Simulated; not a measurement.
# Relaxation around Rb on the Al site in AlN

Rb on the Al site in AlN, a crystal with space group P6₃mc: neutral, in a supercell of 72 atoms. The atoms were relaxed with r²SCAN.

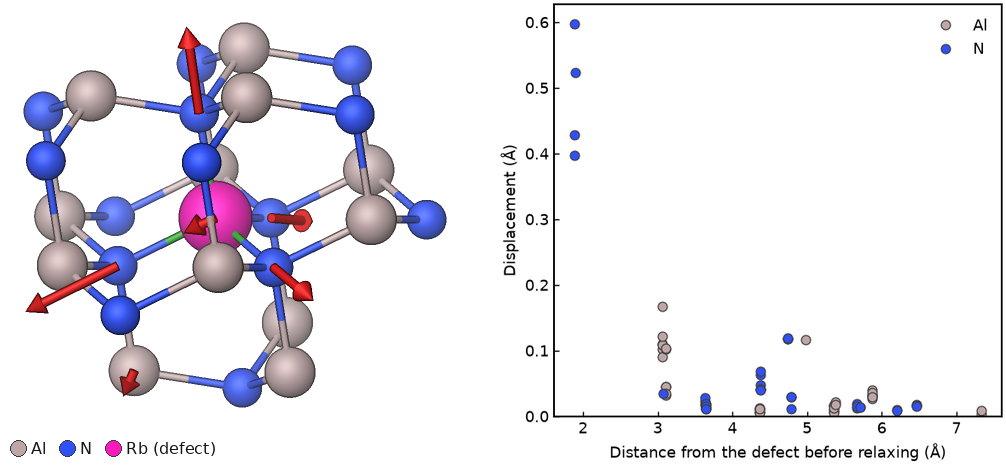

Left: the surroundings of the defect before relaxing, with arrows 3 times as long as the displacements. Right: how far each other atom moves.

The nearest neighbours of the Rb atom are four N. Their distance from it grows from 1.89 to 2.38 Å on average. They don't all do so alike: afterwards they lie between 2.27 and 2.50 Å away. Rb itself leaves the site's centre by 0.21 Å. The largest displacement of another atom is 0.60 Å; beyond 4.7 Å, half the shortest distance between a defect and its periodic image, no atom moves by more than 0.12 Å.

Cost of the run (relaxation of atoms, r2SCAN, RbAl35N36, 72 atoms, k-mesh 1×1×1, cutoff 500 eV): 3.6 min of wall time on 4 threads of Arm Neoverse V1, shared host.
